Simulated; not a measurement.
# How the atoms sit in HfGe₂

HfGe₂, orthorhombic, space group Cmcm (No. 63), with a = 3.833 Å, b = 14.974 Å and c = 3.794 Å. This is the relaxed structure, by PBE.

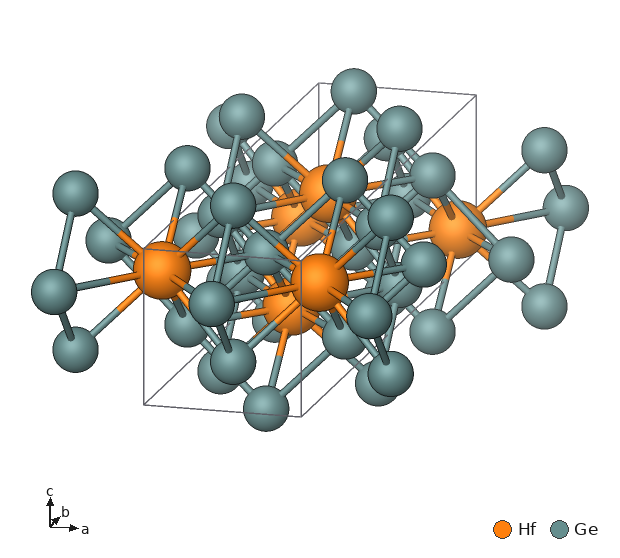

Thin lines mark the conventional cell. Atoms beyond the cell are drawn where they complete the neighbours of those inside.

Each Hf has ten Ge neighbours, eight at 2.78–2.89 Å and two at 3.14 Å. The bonds link all atoms into one three-dimensional net.

The conventional cell holds 4 formula units in 217.8 Å³, which makes a density of 9.87 g/cm³. Whether HfGe₂ takes this structure at room conditions isn't tested here.

Cost of the run (cell relaxation, PBE, HfGe2, 6 atoms, k-mesh 11×11×10, cutoff 420 eV): 7.1 min of wall time on 1 thread of AMD EPYC 7R43 (Zen 3), shared host.
